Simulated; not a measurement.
# The (110) face of fcc Pd (8-atom slab): surface electronic structure, part 2 of 3

How far below the vacuum do the levels of the (110) face of fcc Pd (8-atom slab) lie, and where along the normal do they sit? Spin–orbit coupling is left out of the bands unless a step names it.

DFT, PBEsol, plane-wave PAW, scalar-relativistic; PAW set soft_1.

So far, work function, upper face (eV): step 3 (relaxing the atoms) 4.85.

**4. Layer-resolved bands, DOS and potential**

The main run: bands along the zone's path, each state's share in the top and middle regions, the DOS and the planar potential.

input.yaml

```yaml
crystal:
  lattice:
    - [3.893, 0.0, 0.0]
    - [0.0, 2.7527666992, 0.0]
    - [0.0, 0.0, 22.6346834471]
  atoms:
    - { symbol: Pd, position: [1.0, 0.0, 0.7066420577] }
    - { symbol: Pd, position: [0.5, 0.5, 0.6524402987] }
    - { symbol: Pd, position: [1.0, 0.0, 0.5899317097] }
    - { symbol: Pd, position: [0.5, 0.5, 0.530404299] }
    - { symbol: Pd, position: [1.0, 0.0, 0.469595701] }
    - { symbol: Pd, position: [0.5, 0.5, 0.4100682903] }
    - { symbol: Pd, position: [1.0, 0.0, 0.3475597013] }
    - { symbol: Pd, position: [0.5, 0.5, 0.2933579423] }
kpoints:
  mp_grid: { grid: [10, 14, 1] }
scf:
  occupations: { method: fermi_dirac, width: 0.05 }
  n_extra_bands: 9
hamiltonian:
  xc: pbesol
  pseudopotentials: { kind: paw, paw: { folder: soft_1 }, xc_functional: pbe }
output:
  forces: true
  write_potential: true
  volumetric_format: []
  dos:
    projected: true
    de: 0.05
    e_range: [-30, 12]
    method: { smearing: { sigma: 0.15, scheme: gaussian } }
  eigenstates:
    kpoints:
      - [0.5, 0.0, 0.0]
      - [0.45, 0.0, 0.0]
      - [0.4, 0.0, 0.0]
      - [0.35, 0.0, 0.0]
      - [0.3, 0.0, 0.0]
      - [0.25, 0.0, 0.0]
      # [... 40 more points ...]
      - [0.5, 0.07142857, 0.0]
      - [0.5, 0.03571429, 0.0]
    e_range: [-8.0, 4.0]
    unfold:
      supercell_matrix: [[1, 0, 0], [0, 1, 0], [0, 0, 1]]
      layers:
        axis: 3
        edges: [0.116638, 0.378814, 0.414543, 0.585457, 0.621185, 0.883361]
```

On the command line:

```sh
dft run input.yaml --threads 8 --pin off --max-ram 22528MiB --backend cpu --events-out ev --progress --plain --runs-dir out
```

Numbers of over 12 decimals in the logs are rounded to 6 here.

The program printed:

```text
[...]
Crystal: 8 atoms, lattice volume = 242.565 Å³
Basis set: ecut = 420 eV, 4751 PW (Γ), exchange–correlation on 54×40×320 points (8 copies of the dense FFT grid, shifted against one another)
Bands: 81, of which v1, the nominal top of the filled ones, is band 72 counted from 1 (71 counted from 0)
Symmetry: 8 space group operations
[...]
k-points: 48 of 140
[...]
SCF iter   1: F=—  HF=-55260.089430 eV  |F-HF|=—  |Δ(HF+E_count)|=         —  Δρ=1.21e-1  dr2=4.63e1  ethr=3.10e-3  ⟨swp⟩=6.3  Hψ=14263  notcnv=0
[...]
SCF iter  15: F=-55250.997088 eV  HF=-55250.997088 eV  |F-HF|=1.91e-9  |Δ(HF+E_count)|=   6.59e-9  Δρ=1.15e-6  dr2=6.06e-9  ethr=6.94e-11  ⟨swp⟩=9.8  Hψ=26096  notcnv=0
SCF 1 converged in 15 iterations: F = -55250.997088 eV  dr2 = 6.06e-9
[...]
SCF converged after 15 iterations
Free energy (F): -55250.997088 eV
[...]
Internal energy: -55250.838152 eV  (E = F + TS)
E sigma→0 (E₀):  -55250.917620 eV
Entropy (-TS):   -0.158936 eV (-19.867 meV/atom)
Fermi energy:    6.989421 eV
[...]
--- Forces (eV/Å), atoms counted from 1 ---
  atom   1  Pd     0.00000000     0.00000000     0.02479602
  atom   2  Pd     0.00000000     0.00000000     0.01085228
  atom   3  Pd     0.00000000    -0.00000000    -0.04606109
  atom   4  Pd     0.00000000    -0.00000000    -0.11322911
  atom   5  Pd     0.00000000     0.00000000     0.11322911
  atom   6  Pd     0.00000000     0.00000000     0.04606109
  atom   7  Pd     0.00000000    -0.00000000    -0.01085228
  atom   8  Pd     0.00000000    -0.00000000    -0.02479602
  max |Σ_I F_I| component: 6.94e-18 eV/Å
--- Band table (eV; the first three rows and the last of 48) ---
  k-point 0: bands = [... 68 lower, 6.3321, 6.5352, 6.7906, 6.8523, 6.8539, 7.1603, 7.2507, 7.2838, ... 5 higher]
  k-point 1: bands = [... 68 lower, 6.3920, 6.4808, 6.6950, 6.7835, 6.9023, 7.0723, 7.2454, 7.3140, ... 5 higher]
  k-point 2: bands = [... 68 lower, 6.3868, 6.3896, 6.6693, 6.6740, 6.6910, 7.1288, 7.2801, 7.4758, ... 5 higher]
  k-point 47: bands = [... 68 lower, 6.9966, 6.9966, 7.1736, 7.1736, 8.6778, 8.6778, 10.4407, 10.4407, ... 5 higher]
```

Wall time 17 s (8 threads of Arm Neoverse V2, shared host); peak memory 1.5 GiB; 2.2 min of CPU time.

This step gave:

```
free energy                                    : -55250.9971 eV
energy at zero smearing                        : -55250.9176 eV
smearing term TS                               : 0.1589 eV
Fermi energy                                   : 6.989 eV
zero of energy                                 : Fermi level
share of occupied states in no projected shell : 0.064 of the occupied states in the window
DOS at the Fermi level                         : 19.04 states/eV/cell
work function, upper face                      : 4.854 eV
work function, lower face                      : 4.854 eV
```

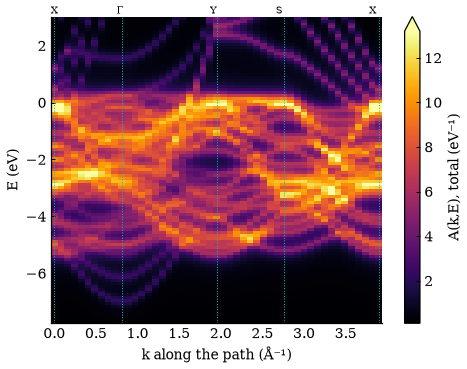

A(k,E), total over k along the path and E. Zero: Fermi level.

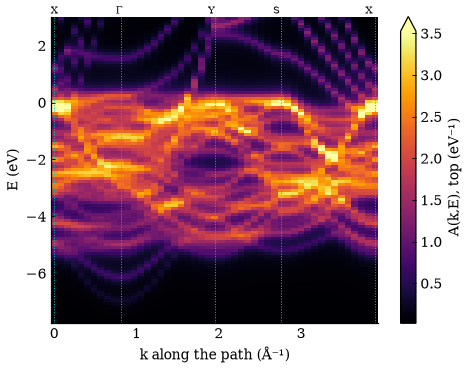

A(k,E), top over k along the path and E. Zero: Fermi level.

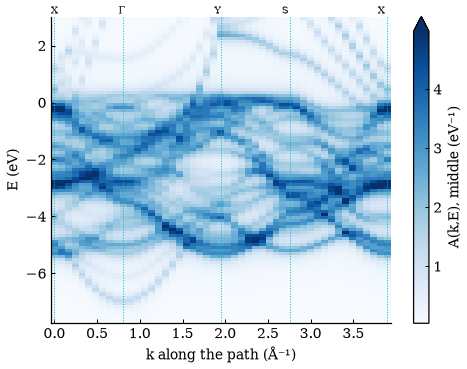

A(k,E), middle over k along the path and E. Zero: Fermi level.

Peaks of A(k,E) at the labelled points: for each region the eleven nearest the zero at most, each over 6 % of that point's highest, and the highest may be left out; weight and spread sum the levels within three half widths or 0.3 eV, so near peaks share levels. Peaks of the spectral function, the first 40 of 119 rows:

| point | weight on | E (eV) | A (1/eV) | weight near the peak | rms spread of levels (eV) |
| --- | --- | --- | --- | --- | --- |
| X | total | -4.96 | 8.443 | 6 | 0.168 |
| X | total | -4.24 | 6.27 | 4 | 0.127 |
| X | total | -4.02 | 6.272 | 4 | 0.127 |
| X | total | -2.88 | 13.72 | 12 | 0.253 |
| X | total | -2.52 | 10.98 | 8 | 0.18 |
| X | total | -2 | 10.47 | 4 | 0.026 |
| X | total | -1.52 | 10.2 | 4 | 0.024 |
| X | total | -1.06 | 6.481 | 4 | 0.216 |
| X | total | -0.2 | 18.24 | 12 | 0.169 |
| X | total | 0.46 | 6.009 | 4 | 0.216 |
| X | total | 1.2 | 4.825 | 2 | 0 |
| X | top | -4.94 | 1.691 | 1.035 | 0.156 |
| X | top | -4.24 | 2.048 | 1.175 | 0.12 |
| X | top | -2.92 | 2.59 | 2.201 | 0.247 |
| X | top | -2.52 | 2.846 | 1.633 | 0.168 |
| X | top | -2 | 2.829 | 1.089 | 0.026 |
| X | top | -1.52 | 2.958 | 1.192 | 0.024 |
| X | top | -1.06 | 1.654 | 1.093 | 0.216 |
| X | top | -0.18 | 5.148 | 3.198 | 0.143 |
| X | top | 0.46 | 1.633 | 1.202 | 0.215 |
| X | top | 1.2 | 1.344 | 0.559 | 0 |
| X | middle | -5.28 | 3.242 | 2.797 | 0.175 |
| X | middle | -4.98 | 3.474 | 2.797 | 0.175 |
| X | middle | -4 | 2.223 | 1.155 | 0.117 |
| X | middle | -2.88 | 5.993 | 4.325 | 0.213 |
| X | middle | -2.54 | 3.472 | 3.888 | 0.179 |
| X | middle | -2 | 3.747 | 1.478 | 0.026 |
| X | middle | -1.52 | 2.957 | 1.092 | 0.024 |
| X | middle | -1.06 | 2.162 | 1.135 | 0.213 |
| X | middle | -0.22 | 6.219 | 4.032 | 0.165 |
| X | middle | 0.46 | 2.103 | 1.072 | 0.198 |
| X | middle | 1.2 | 1.405 | 0.57 | 0 |
| Γ | total | -3.44 | 7.114 | 5 | 0.251 |
| Γ | total | -2.8 | 11.2 | 8 | 0.174 |
| Γ | total | -2.16 | 9.157 | 8 | 0.261 |
| Γ | total | -1.9 | 7.902 | 8 | 0.276 |
| Γ | total | -1.52 | 8.926 | 9 | 0.275 |
| Γ | total | -1.18 | 10.94 | 9 | 0.247 |
| Γ | total | -0.46 | 5.699 | 6 | 0.263 |
| Γ | total | -0.16 | 8.186 | 6 | 0.238 |

The DOS has structure finer than the step of the table below, so its rows give means over 1 eV, whole bins alone (the curve runs from -8.82 to 2.67 eV). Peaks (eV: height): total -4.5: 14.9, -2.5: 21.6, -0.1: 21.1; Pd 4d -4.5: 14.1, -2.5: 20.6, -0.1: 20.3; Pd 5p* 0.8: 1.73, 1.2: 1.82, 1.8: 2.56, 2.4: 2.16; Pd 5s -4.7: 0.105.

* holds the states left over by the projection beside any projected weight of its own. DOS against E, zero at the Fermi level; means over each step; values in states/eV/cell:

| E (eV) | total | Pd 4d | Pd 5p* | Pd 5s |
| --- | --- | --- | --- | --- |
| -8 | 0 | 0 | 0 | 0 |
| -7 | 0.191 | 0.00541 | 0.185 | 1.3e-5 |
| -6 | 0.804 | 0.153 | 0.649 | 0.00119 |
| -5 | 9.38 | 8.24 | 1.06 | 0.0789 |
| -4 | 12.8 | 12.2 | 0.514 | 0.0445 |
| -3 | 16.5 | 15.7 | 0.769 | 0.0141 |
| -2 | 15.4 | 14.6 | 0.836 | 0.00824 |
| -1 | 15.4 | 14.6 | 0.776 | 0.00763 |
| 0 | 13.8 | 12.8 | 1.04 | 0.00734 |
| 1 | 2.07 | 0.576 | 1.49 | 0.00428 |
| 2 | 2.35 | 0.314 | 2.03 | 0.00207 |

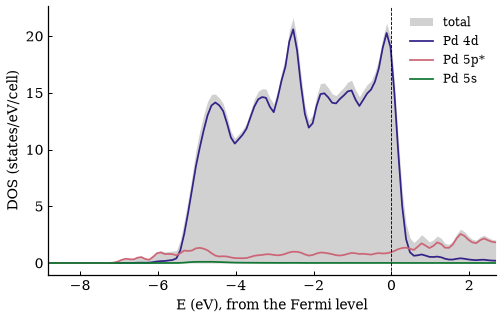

DOS against E.

Sums over each group's atoms; a table of it gives point samples, which can step over narrow peaks. The DOS of the group by E, zero at the Fermi level; 7 of 10 lines; values in states/eV:

| E (eV) | other layers: Pd 4d | middle: Pd 4d | layer 1: Pd 4d | layer 3: Pd 4d | layer 2: Pd 4d | other layers: Pd 5s | middle: Pd 5s |
| --- | --- | --- | --- | --- | --- | --- | --- |
| -8 | 0 | 0 | 0 | 0 | 0 | 0 | 0 |
| -7 | 0.00104 | 7.3e-4 | 3.9e-4 | 2.6e-4 | 3.9e-4 | 2.3e-6 | 4.4e-7 |
| -6 | 0.0510 | 0.0361 | 0.0112 | 0.0176 | 0.0222 | 2.6e-4 | 2.3e-4 |
| -5 | 2.74 | 3.38 | 0.326 | 1.52 | 0.896 | 0.0299 | 0.0391 |
| -4 | 4.06 | 2.72 | 0.872 | 1.51 | 1.68 | 0.0154 | 0.00474 |
| -3 | 5.10 | 3.74 | 1.64 | 1.76 | 1.70 | 0.00521 | 0.00182 |
| -2 | 5.11 | 2.78 | 2.14 | 1.41 | 1.56 | 0.00244 | 9.9e-4 |
| -1 | 5.75 | 3.32 | 2.34 | 1.76 | 1.65 | 0.00325 | 0.00210 |
| 0 | 6.54 | 4.23 | 2.21 | 2.18 | 2.16 | 0.00296 | 0.00217 |
| 1 | 0.201 | 0.155 | 0.0611 | 0.0696 | 0.0706 | 0.00148 | 0.00120 |
| 2 | 0.110 | 0.0870 | 0.0310 | 0.0397 | 0.0395 | 6.4e-4 | 7.6e-4 |

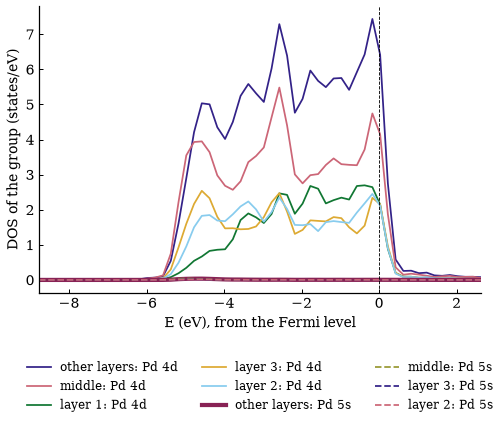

DOS of the group, plotted against E.

This run's widths, added to any smearing of the DOS itself: Gaussian 0.35 eV, Lorentzian 0.2 eV plus 0.05 an eV of depth. Intensity against binding energy, zero at the Fermi level; values in % of the maximum within 13 eV:

| binding energy (eV) | 21.2 eV | 100 eV | 1486.7 eV | 2984.3 eV | 5414.7 eV |
| --- | --- | --- | --- | --- | --- |
| -1 | 3.51 | 3.59 | 3.49 | 3.48 | 3.48 |
| 0 | 59.0 | 60.1 | 58.6 | 58.5 | 58.5 |
| 1 | 90.3 | 93.4 | 89.1 | 88.9 | 88.8 |
| 2 | 87.2 | 90.2 | 85.9 | 85.8 | 85.7 |
| 3 | 88.4 | 87.9 | 88.5 | 88.6 | 88.6 |
| 4 | 68.7 | 66.2 | 69.6 | 69.8 | 70.0 |
| 5 | 44.7 | 39.8 | 46.6 | 47.1 | 47.8 |
| 6 | 6.26 | 5.66 | 6.38 | 6.57 | 6.86 |
| 7 | 2.14 | 1.98 | 2.16 | 2.22 | 2.32 |
| 8 | 1.14 | 1.08 | 1.15 | 1.16 | 1.18 |

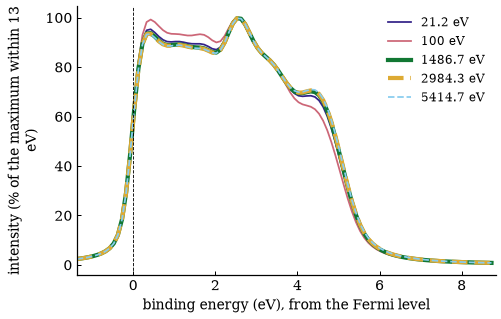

Intensity against binding energy.

Maxima picked by a test of local sharpness, so broad peaks and shoulders can be missing; peaks within 0.45 eV of a curve's cut are left out. Valence peaks, by row:

| photon energy (eV) | binding energy (eV) | height (% of the maximum within 13 eV) | main shell | its share (%) |
| --- | --- | --- | --- | --- |
| 21.2 | 2.55 | 100 | Pd 4d | 99.69 |
| 21.2 | 0.4 | 95.51 | Pd 4d | 99.71 |
| 100 | 2.55 | 100 | Pd 4d | 99.88 |
| 100 | 1.65 | 93.32 | Pd 4d | 99.88 |
| 100 | 0.4 | 99.32 | Pd 4d | 99.9 |
| 1487 | 4.35 | 70.22 | Pd 4d | 99.67 |
| 1487 | 2.55 | 100 | Pd 4d | 99.77 |
| 1487 | 0.4 | 94 | Pd 4d | 99.78 |
| 2984 | 4.35 | 70.62 | Pd 4d | 99.3 |
| 2984 | 2.55 | 100 | Pd 4d | 99.54 |
| 2984 | 0.35 | 93.74 | Pd 4d | 99.57 |
| 5415 | 4.35 | 71.01 | Pd 4d | 98.54 |
| 5415 | 2.55 | 100 | Pd 4d | 99.12 |
| 5415 | 0.35 | 93.6 | Pd 4d | 99.18 |

The planar mean, electrostatic potential oscillates, so the rows of the table below give means over windows of 1.41 Å about each position, cut where the curve ends. Its maxima inside the range that stand out by 2 % of the span (Å: eV): 7.2: -9.60, 8.6: -6.72, 9.9: -7.87, 11.3: -7.29, 12.7: -7.87, 14.0: -6.72, 15.4: -9.60. Its minima: 6.6: -10.6, 7.8: -10.9, 9.3: -10.7, 10.6: -10.8, 12.0: -10.8, 13.3: -10.7, 14.9: -10.9, 16.0: -10.6.

From the Fermi level. Planar mean, electrostatic potential against z; means over each step:

| z (Å) | planar mean, electrostatic potential (eV) |
| --- | --- |
| 0.70 | 4.85 |
| 2.11 | 4.85 |
| 3.52 | 4.84 |
| 4.93 | 4.31 |
| 6.34 | -6.03 |
| 7.75 | -9.63 |
| 9.16 | -8.79 |
| 10.57 | -9.04 |
| 11.98 | -9.01 |
| 13.39 | -8.84 |
| 14.80 | -9.48 |
| 16.21 | -6.65 |
| 17.62 | 4.17 |
| 19.03 | 4.84 |
| 20.44 | 4.85 |
| 21.85 | 4.85 |

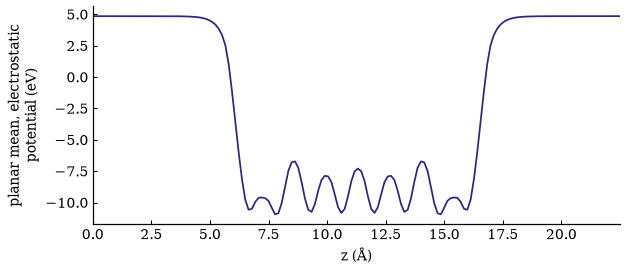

Planar mean, electrostatic potential against z.

Shapes are the site's partial DOS without matrix elements, which overweights lines from ligand s bands. Table of intensity, Pd L-beta2 by emission energy less the core level's binding energy, zero at the Fermi level; read off at these points:

| emission energy less the core level's binding energy (eV) | intensity, Pd L-beta2 (% of the unpolarised maximum) |
| --- | --- |
| -8.0 | 10.4 |
| -7.0 | 16.8 |
| -6.0 | 30.7 |
| -5.0 | 56.9 |
| -4.0 | 81.5 |
| -3.0 | 96.5 |
| -2.3 | 100.0 |
| -2.0 | 99.4 |
| -1.0 | 90.9 |
| 0.0 | 63.8 |
| 1.0 | 31.6 |

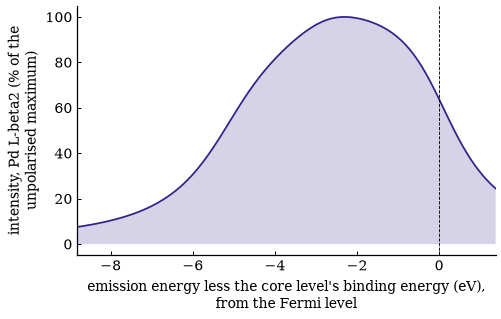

Intensity, Pd L-beta2 against emission energy less the core level's binding energy.

The spectra weight each projected shell by its atomic cross section (Dirac–Hartree–Slater) and angular factor, for linear light with the analyser at 0° from the polarisation. Broadening, on top of any smearing of the DOS itself: a Gaussian of 0.35 eV and a Lorentzian of 0.2 eV plus 0.05 times the binding energy (full widths), Fermi edge at 300 K. Each atom is damped by exp[−depth/(λ cos θ)], θ = 60° from the normal, λ from the universal curve. Curves are cut 10 eV under the photon energy, above any shell that the free atom's threshold puts out of reach, or at the lower edge of the window: 8.8 eV at 21.2 eV, 8.8 eV at 100 eV, 8.8 eV at 1486.7 eV, 8.8 eV at 2984.3 eV and 8.8 eV at 5414.7 eV. A star in tables and legends marks shells that hold the states left over by the projection (6.4 % of the filled ones), a stand-in for orbitals that the files don't project on. Dipole terms alone, which is rough above 3 keV; no background, satellites or final-state effects.

How the area divides among the shells (%):

| shell | 21.2 eV | 100 eV | 1486.7 eV | 2984.3 eV | 5414.7 eV |
| --- | --- | --- | --- | --- | --- |
| Pd 4d | 99.6 | 99.8 | 99.7 | 99.3 | 98.7 |

Cross sections used, in Mb an electron:

| shell | 21.2 eV | 100 eV | 1486.7 eV | 2984.3 eV | 5414.7 eV |
| --- | --- | --- | --- | --- | --- |
| Pd 4d | 2.7 | 0.034 | 0.0016 | 2.0e-4 | 2.7e-5 |

Regions along c: top from 14.1 to 20.0 Å, middle from 9.4 to 13.3 Å.

States with weight above 0.08 nearest the zero at X of the zone, within the window kept, -6.9 to 2.9 eV (levels that the program groups as degenerate share a row):

| E (eV) | weight, total | weight, top | weight, middle |
| --- | --- | --- | --- |
| -1.49 | 2.00 | 0.59 | 0.47 |
| -1.05 | 2.00 | 0.51 | 0.66 |
| -0.53 | 2.00 | 0.24 | 1.00 |
| -0.25 | 2.00 | 0.42 | 1.04 |
| -0.22 | 2.00 | 0.33 | 1.02 |
| -0.20 | 2.00 | 0.79 | 0.25 |
| -0.12 | 2.00 | 0.74 | 0.41 |
| 0.04 | 2.00 | 0.68 | 0.32 |
| 0.47 | 2.00 | 0.53 | 0.75 |
| 1.20 | 2.00 | 0.56 | 0.57 |

States with weight above 0.08 nearest the zero at Y of the zone, within the window kept, -6.9 to 2.9 eV (levels that the program groups as degenerate share a row):

| E (eV) | weight, total | weight, top | weight, middle |
| --- | --- | --- | --- |
| -1.67 | 2.00 | 0.50 | 0.65 |
| -1.10 | 2.00 | 0.62 | 0.63 |
| -1.05 | 2.00 | 0.31 | 0.94 |
| -0.92 | 2.00 | 0.66 | 0.56 |
| -0.50 | 2.00 | 0.61 | 0.71 |
| -0.40 | 2.00 | 0.55 | 0.70 |
| -0.09 | 2.00 | 0.71 | 0.34 |
| -0.08 | 2.00 | 0.42 | 0.72 |
| 0.08 | 2.00 | 0.42 | 0.74 |
| 0.23 | 2.00 | 0.40 | 0.83 |

States with weight above 0.08 nearest the zero at S of the zone, within the window kept, -6.9 to 2.9 eV (levels that the program groups as degenerate share a row):

| E (eV) | weight, total | weight, top | weight, middle |
| --- | --- | --- | --- |
| -2.19 | 2.00 | 0.55 | 0.56 |
| -1.62 | 2.00 | 0.67 | 0.49 |
| -1.44 | 2.00 | 0.64 | 0.66 |
| -1.19 | 2.00 | 0.48 | 0.53 |
| -0.53 | 2.00 | 0.51 | 0.73 |
| -0.11 | 2.00 | 0.16 | 1.38 |
| -0.05 | 2.00 | 0.61 | 0.38 |
| 0.01 | 2.00 | 0.83 | 0.17 |
| 0.18 | 2.00 | 0.47 | 0.71 |
| 1.69 | 2.00 | 0.48 | 0.75 |

The largest force component on a free atom is 0.046 eV/Å, a little over the usual target of 0.03 eV/Å. At the Fermi level the DOS is 19.04 states/eV a cell, and on the broadened curves Pd 4d holds 95 % of the total there.

(Part 2 of 3 ends here.)

[Logs are printed without paths, hosts, clocks, repeated set-up lines and the standing remarks that a program may print on its own settings, such as how far it seeks lower states.]

[Hosts, paths, dates, database ids (printed as entryN), source tags and the programs' standing remarks are cut or masked in the printed files.]

[Maps of the electrostatic potential energy from the program leave out the sawtooth potential of an applied field or a dipole correction, so their vacuum need not be flat; work functions include it.]
